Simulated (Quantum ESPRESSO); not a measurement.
**Run report: ZnO, relaxation of cell and atoms (part 1 of 2)**

The run: relaxation of cell and atoms of ZnO (P1, 4 atoms in the cell). Method and program: Kohn-Sham DFT of a periodic cell, LDA, GBRV 1.5 LDA, no spin polarisation (Quantum ESPRESSO 7.5).

The structure derives from an entry of the Crystallography Open Database.

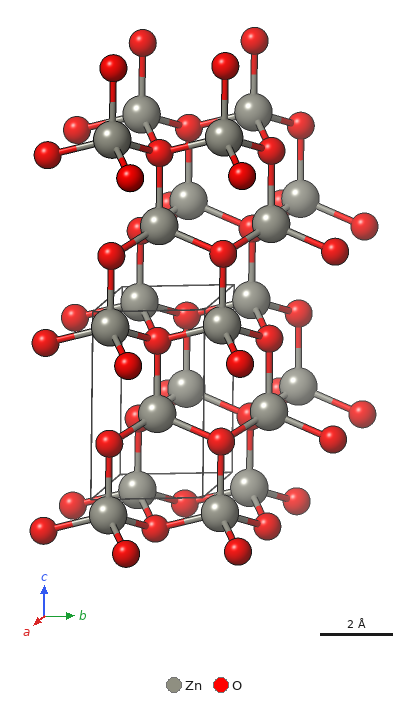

**Figure 1.** The structure as given in the input (ball-and-stick view of the cell of the calculation, set on other vectors, repeated 2 × 2 × 2, seen slightly off an axis; bonded neighbours outside the cell are drawn too). An atom can appear more than once, as a periodic image. Near neighbours in the periodic cell (some may lie outside the picture): Zn has 4 O at 1.93 to 2.07 Å; O has 4 Zn at 1.93 to 2.07 Å.

**Key numbers**

| quantity | value |
| --- | --- |
| outcome | converged |
| space group (tolerance 0.01 Å) | P1 (1) → P6₃mc (186) |
| electrons treated | 52 |
| free energy | −13431.4648 eV |
| Fermi energy | 9.659 eV |
| gap on the k-point mesh | 0.80 eV |
| pressure | 0.09 GPa |
| final volume | 45.43 Å³ |
| largest force (length of the vector) at the end | 0.005 eV/Å |
| final cell | a = 3.192 Å, b = 3.196 Å, c = 5.145 Å, α = 90.02°, β = 90.04°, γ = 120.03° |
| hardware | 1 thread of Intel Xeon (Sapphire Rapids), 16 GiB of memory available, shared host |
| wall time | 5.6 min |
| peak memory | 0.21 GiB |

**Notes**

Points of doubt noted for this run: coarse mesh.

**Input**
```
&CONTROL
  calculation = 'vc-relax'
  prefix = 'pwscf'
  outdir = './tmp'
  pseudo_dir = './pseudo'
  tprnfor = .true.
  tstress = .true.
  disk_io = 'low'
  nstep = 40
  forc_conv_thr = 0.0004
  etot_conv_thr = 1d-05
/
&SYSTEM
  ibrav = 0
  A = 3.2716674
  nat = 4
  ntyp = 2
  ecutwfc = 45
  ecutrho = 360
  nbnd = 36
  occupations = 'smearing'
  smearing = 'mp'
  degauss = 0.00367493
/
&ELECTRONS
  conv_thr = 8d-10
  electron_maxstep = 120
  mixing_beta = 0.5
/
&IONS
  ion_dynamics = 'bfgs'
/
&CELL
  cell_dynamics = 'bfgs'
  press = 0
  press_conv_thr = 0.3
/
ATOMIC_SPECIES
Zn    65.3800 zn_lda_v1.uspp.F.UPF
O     15.9990 o_lda_v1.2.uspp.F.UPF
CELL_PARAMETERS alat
   0.9995657719    0.0081657017   -0.0283123706
  -0.4927111784    0.8343184824    0.0206593647
  -0.0453412838    0.0120257670    1.6335960679
ATOMIC_POSITIONS alat
Zn     0.0009035049    0.5570362757    0.0095468442
Zn     0.4856375565    0.2895920530    0.7968004353
O     -0.0109772109    0.5609422392    0.6310805556
O      0.4581542287    0.2986136667    1.4292563365
K_POINTS automatic
4 4 2 0 0 0
```

Run as:
```bash
OMP_NUM_THREADS=1 pw.x -in pw.in > pw.out
```

**Output**
```
This program is part of the open-source Quantum ESPRESSO suite
     for quantum simulation of materials; please cite
         "P. Giannozzi et al., J. Phys.:Condens. Matter 21 395502 (2009);
         "P. Giannozzi et al., J. Phys.:Condens. Matter 29 465901 (2017);
         "P. Giannozzi et al., J. Chem. Phys. 152 154105 (2020);
          URL
     in publications or presentations arising from this work. More details at

     G-vector sticks info
     --------------------
     sticks:   dense  smooth     PW     G-vecs:    dense   smooth      PW
     Sum         919     455    157                37293    13169    2599

     Using Slab Decomposition

     bravais-lattice index     =            0
     lattice parameter (alat)  =       6.1826  a.u.
     unit-cell volume          =     323.2319 (a.u.)^3
     number of atoms/cell      =            4
     number of atomic types    =            2
     number of electrons       =        52.00
     number of Kohn-Sham states=           36
     kinetic-energy cutoff     =      45.0000  Ry
     charge density cutoff     =     360.0000  Ry
     scf convergence threshold =      8.0E-10
     mixing beta               =       0.5000
     number of iterations used =            8  plain     mixing
     energy convergence thresh.=      1.0E-05
     force convergence thresh. =      4.0E-04
     press convergence thresh. =      3.0E-01
     Exchange-correlation= SLA  PZ   NOGX NOGC
                           (   1   1   0   0   0   0   0)
     nstep                     =           40

     celldm(1)=   6.182555  celldm(2)=   0.000000  celldm(3)=   0.000000
     celldm(4)=   0.000000  celldm(5)=   0.000000  celldm(6)=   0.000000

     crystal axes: (cart. coord. in units of alat)
               a(1) = (   0.999566   0.008166  -0.028312 )
               a(2) = (  -0.492711   0.834318   0.020659 )
               a(3) = (  -0.045341   0.012026   1.633596 )

     reciprocal axes: (cart. coord. in units 2 pi/alat)
               b(1) = (  0.996293  0.587789  0.023326 )
               b(2) = ( -0.010002  1.192901 -0.009059 )
               b(3) = (  0.017394 -0.004899  0.612665 )

     PseudoPot. # 1 for Zn read from file:
     zn_lda_v1.uspp.F.UPF
     Pseudo is Ultrasoft, Zval = 20.0
     Generated by new atomic code, or converted to UPF format
     Using radial grid of  943 points,  6 beta functions with:
                l(1) =   0
                l(2) =   0
                l(3) =   1
                l(4) =   1
                l(5) =   2
                l(6) =   2
     Q(r) pseudized with  8 coefficients,  rinner =    1.100   1.100   1.100
                                                       1.100   1.100

     PseudoPot. # 2 for O  read from file:
     o_lda_v1.2.uspp.F.UPF
     Pseudo is Ultrasoft + core correction, Zval =  6.0
     Generated by new atomic code, or converted to UPF format
     Using radial grid of  737 points,  5 beta functions with:
                l(1) =   0
                l(2) =   0
                l(3) =   1
                l(4) =   1
                l(5) =   2
     Q(r) pseudized with  8 coefficients,  rinner =    0.900   0.900   0.900
                                                       0.900   0.900

     atomic species   valence    mass     pseudopotential
     Zn               20.00    65.38000     Zn( 1.00)
     O                 6.00    15.99900     O ( 1.00)

     No symmetry found

   Cartesian axes

     site n.     atom                  positions (alat units)
         1        Zn     tau(   1) = (   0.0009035   0.5570363   0.0095468  )
         2        Zn     tau(   2) = (   0.4856376   0.2895921   0.7968004  )
         3        O      tau(   3) = (  -0.0109772   0.5609422   0.6310806  )
         4        O      tau(   4) = (   0.4581542   0.2986137   1.4292563  )

     number of k points=    20  Methfessel-Paxton smearing, width (Ry)=  0.0037
                       cart. coord. in units 2pi/alat
        k(    1) = (   0.0000000   0.0000000   0.0000000), wk =   0.0625000
        k(    2) = (  -0.0086968   0.0024495  -0.3063326), wk =   0.0625000
        k(    3) = (  -0.0025004   0.2982252  -0.0022648), wk =   0.1250000
        k(    4) = (  -0.0111972   0.3006747  -0.3085974), wk =   0.1250000
        k(    5) = (   0.0050009  -0.5964504   0.0045296), wk =   0.0625000
        k(    6) = (  -0.0036959  -0.5940009  -0.3018030), wk =   0.0625000
        k(    7) = (   0.2490733   0.1469472   0.0058314), wk =   0.1250000
        k(    8) = (   0.2403765   0.1493966  -0.3005012), wk =   0.1250000
        k(    9) = (   0.2465729   0.4451724   0.0035666), wk =   0.1250000
        k(   10) = (   0.2378761   0.4476218  -0.3027660), wk =   0.1250000
        k(   11) = (   0.2540742  -0.4495032   0.0103610), wk =   0.1250000
        k(   12) = (   0.2453774  -0.4470538  -0.2959716), wk =   0.1250000
        k(   13) = (   0.2515738  -0.1512780   0.0080962), wk =   0.1250000
        k(   14) = (   0.2428770  -0.1488286  -0.2982364), wk =   0.1250000
        k(   15) = (  -0.4981467  -0.2938943  -0.0116628), wk =   0.0625000
        k(   16) = (  -0.5068434  -0.2914449  -0.3179954), wk =   0.0625000
        k(   17) = (  -0.5006471   0.0043309  -0.0139276), wk =   0.1250000
        k(   18) = (  -0.5093439   0.0067803  -0.3202602), wk =   0.1250000
        k(   19) = (  -0.4931458  -0.8903448  -0.0071332), wk =   0.0625000
        k(   20) = (  -0.5018426  -0.8878953  -0.3134658), wk =   0.0625000

     Dense  grid:    37293 G-vectors     FFT dimensions: (  40,  40,  64)

     Smooth grid:    13169 G-vectors     FFT dimensions: (  27,  25,  45)

     Check: negative core charge=   -0.000002

     Initial potential from superposition of free atoms

     starting charge      51.9998, renormalised to      52.0000
     Starting wfcs are   34 randomized atomic wfcs +    2 random wfcs

     Self-consistent Calculation

     iteration #  1     ecut=    45.00 Ry     beta= 0.50
     Davidson diagonalization with overlap
     ethr =  1.00E-02,  avg # of iterations =  4.3

     total energy              =    -986.88757265 Ry
     estimated scf accuracy    <       0.81114558 Ry

     iteration #  2     ecut=    45.00 Ry     beta= 0.50
     Davidson diagonalization with overlap
     ethr =  1.56E-03,  avg # of iterations =  2.0

     total energy              =    -987.11278019 Ry
     estimated scf accuracy    <       0.39376715 Ry

     iteration #  3     ecut=    45.00 Ry     beta= 0.50
     Davidson diagonalization with overlap
     ethr =  7.57E-04,  avg # of iterations =  2.0

     total energy              =    -987.18467608 Ry
     estimated scf accuracy    <       0.00712095 Ry

     iteration #  4     ecut=    45.00 Ry     beta= 0.50
     Davidson diagonalization with overlap
     ethr =  1.37E-05,  avg # of iterations =  3.5

     total energy              =    -987.18507675 Ry
     estimated scf accuracy    <       0.00156492 Ry

     iteration #  5     ecut=    45.00 Ry     beta= 0.50
     Davidson diagonalization with overlap
     ethr =  3.01E-06,  avg # of iterations =  2.2

     total energy              =    -987.18532558 Ry
     estimated scf accuracy    <       0.00023418 Ry

     iteration #  6     ecut=    45.00 Ry     beta= 0.50
     Davidson diagonalization with overlap
     ethr =  4.50E-07,  avg # of iterations =  1.9

     total energy              =    -987.18536330 Ry
     estimated scf accuracy    <       0.00000926 Ry

     iteration #  7     ecut=    45.00 Ry     beta= 0.50
     Davidson diagonalization with overlap
     ethr =  1.78E-08,  avg # of iterations =  2.0

     total energy              =    -987.18536529 Ry
     estimated scf accuracy    <       0.00000182 Ry

     iteration #  8     ecut=    45.00 Ry     beta= 0.50
     Davidson diagonalization with overlap
     ethr =  3.50E-09,  avg # of iterations =  1.0

     total energy              =    -987.18536546 Ry
     estimated scf accuracy    <          8.8E-09 Ry

     iteration #  9     ecut=    45.00 Ry     beta= 0.50
     Davidson diagonalization with overlap
     ethr =  1.70E-11,  avg # of iterations =  2.0

     total energy              =    -987.18536546 Ry
     estimated scf accuracy    <          9.6E-10 Ry

     iteration # 10     ecut=    45.00 Ry     beta= 0.50
     Davidson diagonalization with overlap
     ethr =  1.84E-12,  avg # of iterations =  2.0

     End of self-consistent calculation

          k = 0.0000 0.0000 0.0000 (  1659 PWs)   bands (ev):

  -114.3829-114.3072 -69.0575 -69.0379 -69.0253 -68.9760 -68.9663 -68.9494
    -9.4744  -8.7056   2.3952   2.4418   2.5226   2.6335   2.6829   2.7207
     3.6526   3.6758   3.8621   3.8683   4.2148   7.5571   7.6986   8.0962
     8.2918   8.3788   8.9846  13.4076  16.0266  20.9500  21.4402  21.4821
    22.1937  22.6337  24.7635  26.2934

          k =-0.0087 0.0024-0.3063 (  1660 PWs)   bands (ev):

  -114.3829-114.3072 -69.0574 -69.0379 -69.0254 -68.9760 -68.9663 -68.9495
    -9.2403  -8.9639   2.3202   2.3610   2.4617   2.4716   2.5963   2.6891
     3.7334   3.7454   3.8118   3.8291   5.8491   5.9957   7.8609   7.9592
     7.9881   8.1053  11.5414  11.6521  17.8363  17.9389  21.0941  21.2467
    21.8777  21.9308  26.2427  26.4900

          k =-0.0025 0.2982-0.0023 (  1657 PWs)   bands (ev):

  -114.3828-114.3071 -69.0575 -69.0390 -69.0258 -68.9760 -68.9674 -68.9499
    -9.1359  -8.5347   2.2102   2.5932   2.6041   2.7903   2.9149   3.0718
     3.5560   3.6717   3.8656   4.1294   4.2289   5.8651   6.6042   6.8194
     7.6983   7.8727  11.4516  15.1395  16.0850  17.9334  19.6203  21.1789
    21.5183  22.2394  23.2270  25.6019

          k =-0.0112 0.3007-0.3086 (  1654 PWs)   bands (ev):

  -114.3828-114.3071 -69.0575 -69.0390 -69.0258 -68.9760 -68.9674 -68.9499
    -8.9762  -8.6994   2.1362   2.2365   2.6249   2.7479   2.7907   2.9118
     3.7331   3.7700   3.8163   3.8269   5.6671   5.7457   6.8983   6.9718
     7.2550   7.4115  12.8445  12.9635  17.5785  17.6910  19.3633  19.6035
    21.5706  21.7248  24.8373  25.0693

          k = 0.0050-0.5965 0.0045 (  1638 PWs)   bands (ev):

  -114.3827-114.3070 -69.0575 -69.0400 -69.0262 -68.9761 -68.9683 -68.9503
    -8.7397  -8.3917   2.2489   2.5216   2.7347   3.1488   3.2067   3.3261
     3.7086   3.8256   3.9241   4.0057   4.4501   4.6417   5.5488   6.0113
     6.9910   7.3063  13.8460  14.9717  15.5850  16.7096  18.4203  20.5445
    21.2230  22.2904  23.4523  26.3597

          k =-0.0037-0.5940-0.3018 (  1632 PWs)   bands (ev):

  -114.3827-114.3070 -69.0575 -69.0399 -69.0262 -68.9761 -68.9683 -68.9503
    -8.6971  -8.4199   2.0956   2.2216   2.8566   3.0077   3.0966   3.2220
     3.8204   3.8972   3.9343   3.9924   4.4040   4.4535   6.5375   6.7196
     6.8665   6.9620  13.7600  13.7870  16.5670  16.7263  19.0293  19.2335
    21.5199  21.8212  24.0468  24.1631

          k = 0.2491 0.1469 0.0058 (  1660 PWs)   bands (ev):

  -114.3828-114.3071 -69.0574 -69.0388 -69.0257 -68.9760 -68.9666 -68.9504
    -9.1612  -8.5528   2.1822   2.5493   2.6139   2.8134   2.9621   3.0426
     3.5452   3.6887   3.8757   4.1073   4.2318   5.7435   6.4700   7.0127
     7.7210   7.9575  11.4196  15.1664  16.1234  17.8386  19.5058  21.0461
    21.9152  22.7508  23.2438  26.1473

          k = 0.2404 0.1494-0.3005 (  1653 PWs)   bands (ev):

  -114.3828-114.3071 -69.0574 -69.0387 -69.0257 -68.9760 -68.9666 -68.9504
    -9.0003  -8.7192   2.1085   2.1913   2.6198   2.7704   2.8256   2.9177
     3.7485   3.7666   3.8185   3.8280   5.5697   5.6992   6.7834   6.9399
     7.4236   7.5588  12.8308  12.9554  17.4432  17.6124  19.2945  19.7724
    22.0285  22.2446  24.4446  25.2104

          k = 0.2466 0.4452 0.0036 (  1631 PWs)   bands (ev):

  -114.3827-114.3070 -69.0573 -69.0397 -69.0262 -68.9760 -68.9676 -68.9508
    -8.7755  -8.4065   2.4542   2.5525   2.8660   2.9237   3.2883   3.3562
     3.5445   3.7002   3.9377   4.2128   4.3175   5.0816   5.3649   5.6141
     6.8285   7.1083  14.0378  15.6216  16.5463  16.9655  18.7725  19.2673
    19.8133  22.6029  23.3004  26.5375

          k = 0.2379 0.4476-0.3028 (  1651 PWs)   bands (ev):

  -114.3827-114.3071 -69.0574 -69.0398 -69.0263 -68.9761 -68.9676 -68.9509
    -8.7247  -8.4440   2.3043   2.3794   2.7687   2.8423   2.9687   3.2001
     3.7707   3.8019   3.9854   4.0058   4.7569   4.8461   5.9475   6.1020
     6.8504   7.0512  14.4723  14.5659  16.7142  17.2483  17.7512  18.1513
    22.0257  22.5368  24.3651  25.1261

          k = 0.2541-0.4495 0.0104 (  1640 PWs)   bands (ev):

  -114.3827-114.3070 -69.0575 -69.0393 -69.0268 -68.9763 -68.9681 -68.9502
    -8.7557  -8.4039   2.4309   2.5631   2.9040   2.9420   3.2221   3.3481
     3.5386   3.7162   3.9260   4.2164   4.3909   5.0533   5.3945   5.6150
     6.7997   7.1025  14.0757  15.6831  16.5486  16.8569  18.7945  19.1225
    19.7043  22.5221  23.4030  26.2749

          k = 0.2454-0.4471-0.2960 (  1655 PWs)   bands (ev):

  -114.3827-114.3071 -69.0575 -69.0394 -69.0269 -68.9763 -68.9682 -68.9503
    -8.7115  -8.4340   2.3051   2.3738   2.7696   2.8743   3.0180   3.0829
     3.7652   3.8177   3.9898   4.0384   4.7292   4.9173   5.8797   6.1039
     6.8677   7.0790  14.4260  14.6333  16.7007  17.0480  17.7944  18.2074
    21.9967  22.4088  24.3012  24.9576

          k = 0.2516-0.1513 0.0081 (  1653 PWs)   bands (ev):

  -114.3828-114.3071 -69.0575 -69.0383 -69.0263 -68.9762 -68.9672 -68.9498
    -9.1461  -8.5472   2.1789   2.5879   2.6426   2.8007   2.9083   3.0670
     3.5488   3.6737   3.8864   4.0864   4.2374   5.8226   6.5054   6.9149
     7.7500   7.8926  11.4363  15.1428  16.1564  17.8985  19.4882  21.2636
    21.7209  22.4432  23.1048  26.1222

          k = 0.2429-0.1488-0.2982 (  1649 PWs)   bands (ev):

  -114.3828-114.3071 -69.0575 -69.0383 -69.0263 -68.9762 -68.9672 -68.9498
    -8.9882  -8.7098   2.0905   2.2366   2.7076   2.7325   2.8065   2.8650
     3.7367   3.7486   3.8233   3.8387   5.5937   5.7174   6.8421   7.0122
     7.3269   7.4981  12.8073  12.9618  17.3902  17.8661  19.1492  19.7790
    21.7673  22.0005  24.2645  25.5638

          k =-0.4981-0.2939-0.0117 (  1652 PWs)   bands (ev):

  -114.3828-114.3071 -69.0574 -69.0396 -69.0262 -68.9761 -68.9669 -68.9514
    -8.7935  -8.4260   2.2059   2.4194   2.7616   3.1727   3.2524   3.2900
     3.6968   3.8078   3.9164   3.9836   4.4444   4.5203   5.4317   6.2799
     6.9691   7.4808  13.9699  15.0728  15.4391  16.8497  18.2902  20.3640
    21.8336  22.8145  23.7679  26.3150

          k =-0.5068-0.2914-0.3180 (  1636 PWs)   bands (ev):

  -114.3827-114.3071 -69.0573 -69.0396 -69.0261 -68.9760 -68.9668 -68.9513
    -8.7453  -8.4603   2.0327   2.1457   2.8473   3.0865   3.0996   3.2029
     3.8044   3.8836   3.8933   3.9541   4.3544   4.4274   6.6597   6.8253
     6.9341   7.0028  13.7406  13.9059  16.2130  16.6917  19.1907  19.6184
    22.1605  22.3414  23.7517  24.1711

          k =-0.5006 0.0043-0.0139 (  1649 PWs)   bands (ev):

  -114.3828-114.3071 -69.0574 -69.0391 -69.0268 -68.9762 -68.9674 -68.9508
    -8.7860  -8.4205   2.4237   2.5802   2.8535   2.9754   3.2867   3.3678
     3.5472   3.7104   3.8951   4.1929   4.2719   5.1615   5.3011   5.5797
     6.8924   7.0932  13.9798  15.5617  16.8000  17.0248  18.8102  19.2076
    19.9247  22.5944  23.1868  26.6120

          k =-0.5093 0.0068-0.3203 (  1636 PWs)   bands (ev):

  -114.3827-114.3070 -69.0574 -69.0391 -69.0267 -68.9762 -68.9674 -68.9507
    -8.7374  -8.4555   2.2882   2.3763   2.7536   2.8676   3.0560   3.1552
     3.7404   3.8009   3.9518   4.0024   4.7104   4.8640   5.9446   6.1711
     6.8181   7.0796  14.3835  14.5680  17.0515  17.1730  17.7697  17.9513
    22.3481  22.6213  24.4897  25.0208

          k =-0.4931-0.8903-0.0071 (  1642 PWs)   bands (ev):

  -114.3827-114.3070 -69.0575 -69.0386 -69.0274 -68.9764 -68.9680 -68.9501
    -8.7567  -8.4206   2.1992   2.4933   2.7758   3.1700   3.2109   3.2935
     3.7190   3.8126   3.9172   3.9982   4.4376   4.5553   5.4954   6.1292
     6.9981   7.4063  13.9690  14.9896  15.5424  16.8818  18.2222  20.5126
    21.4979  22.5406  23.4756  26.3174
```
